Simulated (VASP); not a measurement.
# Cr₂O₃: crystal structure

Eskolaite (Cr₂O₃) in the trigonal space group R3̄c; a = 4.977 Å and c = 13.449 Å. The picture shows the structure after relaxing cell and atoms with LDA+U in VASP.

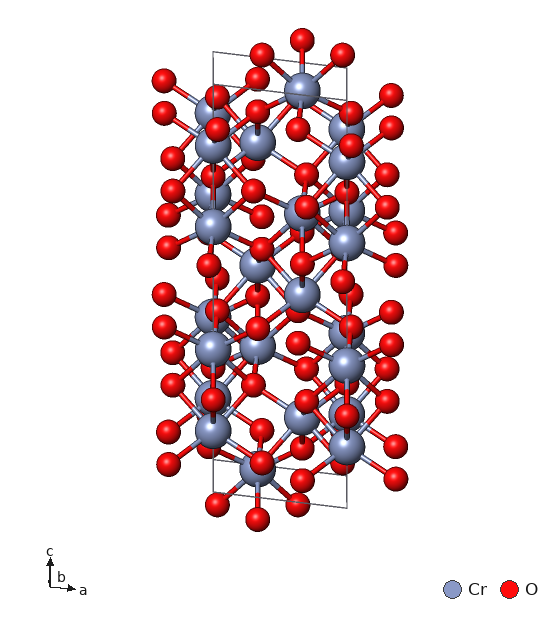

Atoms beyond the cell are drawn where they complete the neighbours of those inside.

## Read from the plot

1. How many O atoms surround each Cr, and how far away?
2. And seen from O: to which atoms is it bound?
3. Which formula do these two numbers give?

## Answers

1. Six O, 1.96–2.01 Å away.
2. To four Cr.
3. Each Cr has 6 bonds to O and each O has 4 to Cr, so there are 6/4 O for each Cr: Cr₂O₃.

Measured cost: 3.1 min on 16 MPI ranks of Intel Xeon 6975P-C (Granite Rapids), shared host (VASP, cell relaxation, LDA+U, spin-polarised, Cr2O3, 10 atoms, k-mesh 6×6×6, cutoff 520 eV).
